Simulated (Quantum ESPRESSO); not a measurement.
# BaMn2As2: which magnetic order is lowest

Wanted: the moments of BaMn2As2 and the energy of each order that was tried.

Program: Quantum ESPRESSO 7.5. Level of theory: LDA; plane waves with GBRV 1.5 LDA potentials, no spin-orbit coupling. Results are calculated unless marked as measured.

Experimental background.

For BaMn2As2, tetragonal ThCr2Si2-type (bulk crystal), “Pressure Induced Metallization of BaMn2As2” (2011, arxiv:1110.4969) quotes earlier work: moment (local ordered moment per Mn) about 3.88 μB [literature value quoted in the introduction, from another sample].

### Step 1. The structure

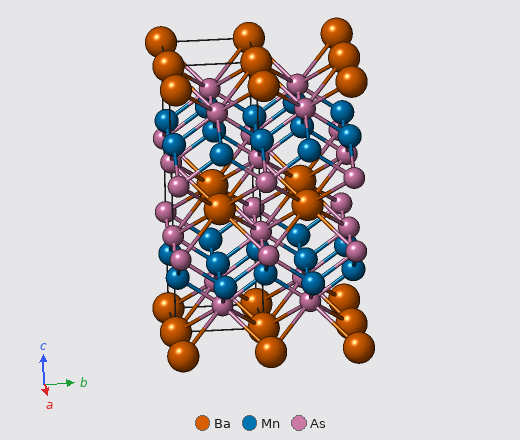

The starting structure, seen slightly off an axis (barium orange, manganese blue, arsenic pink). 2×2×1 cells are drawn. This picture shows the conventional cell, with its axes. Some periodic images of atoms are drawn too.

The cell comes from Materials Project 2023-11-01, a database of computed structures, and need not be the stable phase.

### Step 2. Start 1: ferro ++

The signs are those of the starting moments on the seeded atoms, the atoms that are given a moment.

The input, pw.in:

```
&CONTROL
  calculation = 'scf'
  prefix = 'pwscf'
  outdir = './tmp'
  pseudo_dir = './pseudo'
  disk_io = 'nowf'
/
&SYSTEM
  ibrav = 0
  nat = 5
  ntyp = 3
  ecutwfc = 40
  ecutrho = 280
  nbnd = 38
  occupations = 'smearing'
  smearing = 'fd'
  degauss = 0.00734986
  nspin = 2
  starting_magnetization(1) = 0
  starting_magnetization(2) = 0.2333
  starting_magnetization(3) = 0
/
&ELECTRONS
  conv_thr = 1d-08
  electron_maxstep = 150
  mixing_beta = 0.3
/
ATOMIC_SPECIES
Ba    137.3270 ba_lda_v1.uspp.F.UPF
Mn     54.9380 mn_lda_v1.5.uspp.F.UPF
As     74.9216 as_lda_v1.uspp.F.UPF
CELL_PARAMETERS angstrom
  -2.1318397545    2.1318397545    6.6904855244
   2.1318397545   -2.1318397545    6.6904855244
   2.1318397545    2.1318397545   -6.6904855244
ATOMIC_POSITIONS crystal
Ba      0.0000000000    0.0000000000    0.0000000000
Mn      0.7500000000    0.2500000000    0.5000000000
Mn      0.2500000000    0.7500000000    0.5000000000
As      0.6380767200    0.6380767200    0.0000000000
As      0.3619232800    0.3619232800    0.0000000000
K_POINTS automatic
8 8 8 0 0 0
```

Command:

```console
> OMP_NUM_THREADS=1 mpirun -n 4 pw.x -nk 4 -in pw.in > pw.out
```

What it wrote:

```text
Program PWSCF v.7.5 starts

     Message from routine setup:
     using ibrav=0 with symmetry is DISCOURAGED, use correct ibrav instead

     K-points division:     npool     =       4
     Subspace diagonalization in iterative solution of the eigenvalue problem:

     G-vector sticks info
     --------------------
     sticks:   dense  smooth     PW     G-vecs:    dense   smooth      PW
     Sum        3205    1821    643                64911    28015    5807

     Using Slab Decomposition

     bravais-lattice index     =            0
     lattice parameter (alat)  =      13.8676  a.u.
     unit-cell volume          =     820.7735 (a.u.)^3
     number of atoms/cell      =            5
     number of atomic types    =            3
     number of electrons       =        50.00
     number of Kohn-Sham states=           38
     kinetic-energy cutoff     =      40.0000  Ry
     charge density cutoff     =     280.0000  Ry
     scf convergence threshold =      1.0E-08
     mixing beta               =       0.3000
     number of iterations used =            8  plain     mixing
     Exchange-correlation= SLA  PZ   NOGX NOGC
                           (   1   1   0   0   0   0   0)

     celldm(1)=  13.867561  celldm(2)=   0.000000  celldm(3)=   0.000000
     celldm(4)=   0.000000  celldm(5)=   0.000000  celldm(6)=   0.000000

     crystal axes: (cart. coord. in units of alat)
               a(1) = (  -0.290505   0.290505   0.911709 )
               a(2) = (   0.290505  -0.290505   0.911709 )
               a(3) = (   0.290505   0.290505  -0.911709 )

     reciprocal axes: (cart. coord. in units 2 pi/alat)
               b(1) = ( -0.000000  1.721142  0.548420 )
               b(2) = (  1.721142 -0.000000  0.548420 )
               b(3) = (  1.721142  1.721142  0.000000 )

     PseudoPot. # 1 for Ba read from file:
     ba_lda_v1.uspp.F.UPF
     Pseudo is Ultrasoft + core correction, Zval = 10.0
     Generated by new atomic code, or converted to UPF format
     Using radial grid of  907 points,  7 beta functions with:
                l(1) =   0
                l(2) =   0
                l(3) =   1
                l(4) =   1
                l(5) =   2
                l(6) =   2
                l(7) =   3
     Q(r) pseudized with  6 coefficients,  rinner =    1.700   1.700   1.700
                                                       1.700   1.700   1.700
                                                       1.700

     PseudoPot. # 2 for Mn read from file:
     mn_lda_v1.5.uspp.F.UPF
     Pseudo is Ultrasoft + core correction, Zval = 15.0
     Generated by new atomic code, or converted to UPF format
     Using radial grid of  859 points,  6 beta functions with:
                l(1) =   0
                l(2) =   0
                l(3) =   1
                l(4) =   1
                l(5) =   2
                l(6) =   2
     Q(r) pseudized with  8 coefficients,  rinner =    0.950   0.950   0.950
                                                       0.950   0.950

     PseudoPot. # 3 for As read from file:
     as_lda_v1.uspp.F.UPF
     Pseudo is Ultrasoft + core correction, Zval =  5.0
     Generated by new atomic code, or converted to UPF format
     Using radial grid of  875 points,  6 beta functions with:
                l(1) =   0
                l(2) =   0
                l(3) =   1
                l(4) =   1
                l(5) =   2
                l(6) =   2
     Q(r) pseudized with  8 coefficients,  rinner =    1.300   1.300   1.300
                                                       1.300   1.300

     atomic species   valence    mass     pseudopotential
     Ba               10.00   137.32700     Ba( 1.00)
     Mn               15.00    54.93800     Mn( 1.00)
     As                5.00    74.92160     As( 1.00)

     Starting magnetic structure
     atomic species   magnetization
     Ba              0.000
     Mn              0.233
     As              0.000

     16 Sym. Ops., with inversion, found

   Cartesian axes

     site n.     atom                  positions (alat units)
         1        Ba     tau(   1) = (   0.0000000   0.0000000   0.0000000  )
         2        Mn     tau(   2) = (   0.0000000   0.2905048   0.4558547  )
         3        Mn     tau(   3) = (   0.2905048   0.0000000   0.4558547  )
         4        As     tau(   4) = (  -0.0000000  -0.0000000   1.1634810  )
         5        As     tau(   5) = (  -0.0000000  -0.0000000   0.6599377  )

     number of k points=    59  Fermi-Dirac smearing, width (Ry)=  0.0073
                       cart. coord. in units 2pi/alat
        k(    1) = (   0.0000000   0.0000000   0.0000000), wk =   0.0019531
        k(    2) = (   0.2151427   0.2151427   0.0000000), wk =   0.0078125
        k(    3) = (   0.4302855   0.4302855   0.0000000), wk =   0.0078125
        k(    4) = (   0.6454282   0.6454282   0.0000000), wk =   0.0078125
        k(    5) = (  -0.8605710  -0.8605710   0.0000000), wk =   0.0039062
        [... 54 further k-points ...]

     Dense  grid:    64911 G-vectors     FFT dimensions: (  75,  75,  75)

     Smooth grid:    28015 G-vectors     FFT dimensions: (  60,  60,  60)

     Check: negative core charge=   -0.000019
     Generating pointlists ...
     new r_m :   0.1988 (alat units)  2.7563 (a.u.) for type    1
     new r_m :   0.1464 (alat units)  2.0309 (a.u.) for type    2
     new r_m :   0.1464 (alat units)  2.0309 (a.u.) for type    3

     Initial potential from superposition of free atoms

     starting charge      48.9867, renormalised to      50.0000

     negative rho (up, down):  5.026E-02 5.027E-02
     Starting wfcs are   47 randomized atomic wfcs

     Self-consistent Calculation

     iteration #  1     ecut=    40.00 Ry     beta= 0.30
     Davidson diagonalization with overlap
     ethr =  1.00E-02,  avg # of iterations =  2.8

     negative rho (up, down):  4.841E-02 4.847E-02

     total energy              =    -572.07305153 Ry
     estimated scf accuracy    <       1.36509018 Ry

     total magnetization       =     6.16 Bohr mag/cell
     absolute magnetization    =     6.43 Bohr mag/cell

     iteration #  2     ecut=    40.00 Ry     beta= 0.30
     Davidson diagonalization with overlap
     ethr =  2.73E-03,  avg # of iterations =  2.3

     negative rho (up, down):  4.803E-02 4.810E-02

     total energy              =    -572.10297958 Ry
     estimated scf accuracy    <       2.79853268 Ry

     total magnetization       =     4.80 Bohr mag/cell
     absolute magnetization    =     5.61 Bohr mag/cell

     iteration #  3     ecut=    40.00 Ry     beta= 0.30
     Davidson diagonalization with overlap
     ethr =  2.73E-03,  avg # of iterations =  1.4

     negative rho (up, down):  4.681E-02 4.699E-02

     total energy              =    -572.42724112 Ry
     estimated scf accuracy    <       0.11060174 Ry

     total magnetization       =     6.91 Bohr mag/cell
     absolute magnetization    =     7.18 Bohr mag/cell

     [... further iterations left out ...]

     iteration #  9     ecut=    40.00 Ry     beta= 0.30
     Davidson diagonalization with overlap
     ethr =  9.67E-08,  avg # of iterations =  3.4

     negative rho (up, down):  4.497E-02 4.553E-02

     total energy              =    -572.44146466 Ry
     estimated scf accuracy    <       0.00001037 Ry

     total magnetization       =     7.30 Bohr mag/cell
     absolute magnetization    =     7.65 Bohr mag/cell

     iteration # 10     ecut=    40.00 Ry     beta= 0.30
     Davidson diagonalization with overlap
     ethr =  2.07E-08,  avg # of iterations =  4.4

     negative rho (up, down):  4.498E-02 4.553E-02

     total energy              =    -572.44147251 Ry
     estimated scf accuracy    <       0.00000091 Ry

     total magnetization       =     7.33 Bohr mag/cell
     absolute magnetization    =     7.67 Bohr mag/cell

     iteration # 11     ecut=    40.00 Ry     beta= 0.30
     Davidson diagonalization with overlap
     ethr =  1.83E-09,  avg # of iterations =  4.6

     negative rho (up, down):  4.498E-02 4.553E-02

     total energy              =    -572.44147318 Ry
     estimated scf accuracy    <       0.00000016 Ry

     total magnetization       =     7.33 Bohr mag/cell
     absolute magnetization    =     7.67 Bohr mag/cell

     iteration # 12     ecut=    40.00 Ry     beta= 0.30
     Davidson diagonalization with overlap
     ethr =  3.24E-10,  avg # of iterations =  2.7

     negative rho (up, down):  4.498E-02 4.553E-02

     Magnetic moment per site  (integrated on atomic sphere of radius R)
     atom   1 (R=0.199)  charge=  8.0189  magn=  0.0377
     atom   2 (R=0.146)  charge= 13.3315  magn=  3.4208
     atom   3 (R=0.146)  charge= 13.3315  magn=  3.4208
     atom   4 (R=0.146)  charge=  3.0603  magn= -0.0581
     atom   5 (R=0.146)  charge=  3.0603  magn= -0.0581

     End of self-consistent calculation

     Number of k-points >= 100: set verbosity='high' to print the bands.

     the Fermi energy is     8.8185 ev

!    total energy              =    -572.44147322 Ry
     estimated scf accuracy    <          8.9E-09 Ry
     smearing contrib. (-TS)   =      -0.01278659 Ry
     internal energy E=F+TS    =    -572.42868663 Ry

     The total energy is F=E-TS. E is the sum of the following terms:
     one-electron contribution =    -375.09352594 Ry
     hartree contribution      =     203.94500068 Ry
     xc contribution           =    -142.40467714 Ry
     ewald contribution        =    -258.87548423 Ry

     total magnetization       =     7.33 Bohr mag/cell
     absolute magnetization    =     7.67 Bohr mag/cell

     convergence has been achieved in  12 iterations

=------------------------------------------------------------------------------=
   JOB DONE.
=------------------------------------------------------------------------------=
```

It took 2.3 min on 4 MPI ranks of Intel Xeon Platinum 8375C at 2.90GHz (Ice Lake), shared host; peak memory 0.87 GiB.

Spin moment in the atom's sphere by atom:

```tsv
atom	spin moment in the atom's sphere (μB)
Ba1	0.04
Mn2	3.42
Mn3	3.42
As4	-0.06
As5	-0.06
```

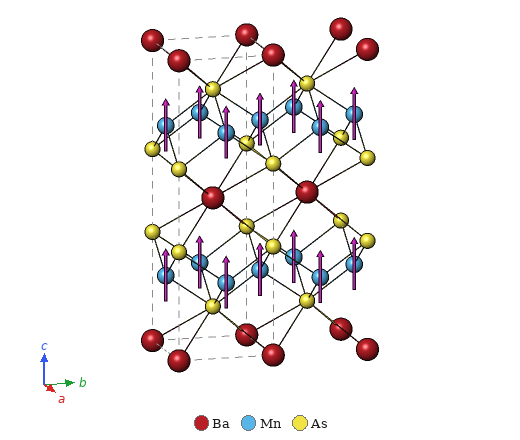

Spin moment in the atom's sphere as arrows, the longest 3.42 μB. Up and down stand for the sign. Arrows give size and sign along the axis of quantisation, drawn up and down the page. 1×2×1 conventional cells are drawn. Some periodic images of atoms are drawn too.

Read from the output:

```yaml
smearing_term_ts: 0.1740 eV
magnetization: 7.33 μB
absolute_magnetization: 7.672 μB
final_state: ferromagnetic
```

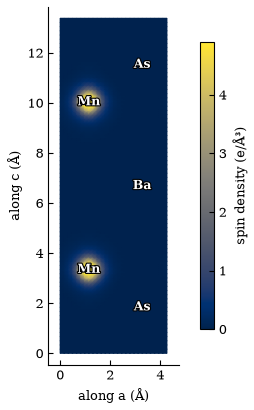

Spin density in the ac plane of the conventional cell at fractional y = 0.000, with atoms of Ba and Mn and As within 0.2 Å of it. The map starts off the cell's origin, so that atoms lie inside it.

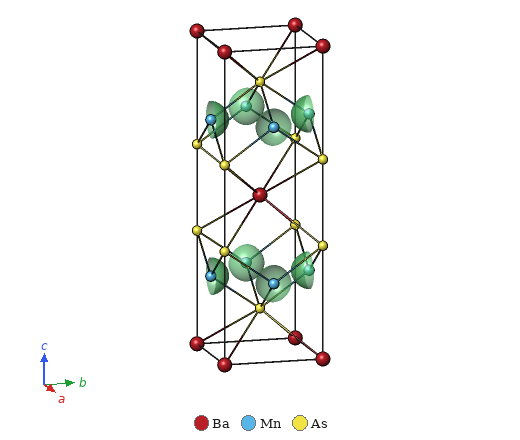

Surface of spin density = 0.41 e/Å³, which holds about 70 % of the integral of its size.

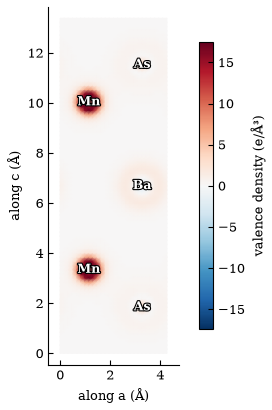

Valence density in the ac plane of the conventional cell at fractional y = 0.000, with atoms of Ba and Mn and As within 0.2 Å of it. It is the smooth field of the valence electrons, not physical close to the nuclei. The map starts off the cell's origin, so that atoms lie inside it.

(Continued in part 2 of 2.)

[Logs and program files are shortened in this print: banners, set-up blocks, solver, clock and traceback lines can be left out without a mark of their own.]

[Logs are printed without paths, hosts, clocks, repeated set-up lines and the standing remarks that a program may print on its own settings, such as how far it seeks lower states.]

[Hosts, paths, dates, database ids (printed as entryN), source tags and the programs' standing remarks are cut or masked in the printed files.]

[Where a cell is said to come from a database of computed structures, the database is the Materials Project.]
